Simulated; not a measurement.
# Electronic density of states of VSi₂

VSi₂ in the hexagonal space group P6₂22, with a = 4.535 Å and c = 6.319 Å. Computed with PBE (a plane-wave cutoff of 420 eV and 12 × 12 × 6 k-points); the density of states was taken on 18 × 18 × 10 k-points. Zero is the Fermi level.

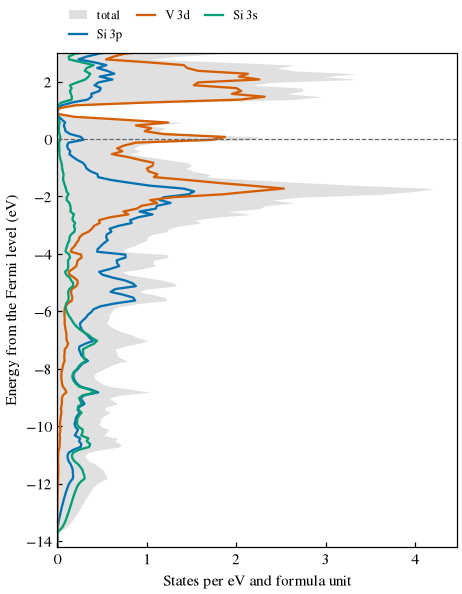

At the Fermi level lie 2.1 states per eV and formula unit, mainly V 3d (82 %) with Si 3p (12 %). The Fermi level lies at a peak of the curve, which within 1.5 eV falls to 0.80 below and 3.3 × 10⁻¹⁵ above. From the Fermi level filled states run without a break down to −13.6 eV; the lowest 1 eV of this range is a mix of Si 3s (55 %), V 4s (28 %) and Si 3p (16 %). The highest peak of filled states in the plot, at about −1.7 eV, is a mix of V 3d (58 %) and Si 3p (35 %).

The structure is taken as given: this run doesn't tell whether it is the form that the compound takes at room conditions.

Measured cost: 4.2 min on 2 threads of Arm Neoverse V2, shared host (SCF, bands and DOS, PBE, spin-polarised, VSi2, 9 atoms, k-mesh 12×12×6, cutoff 420 eV, dense mesh 18×18×10).
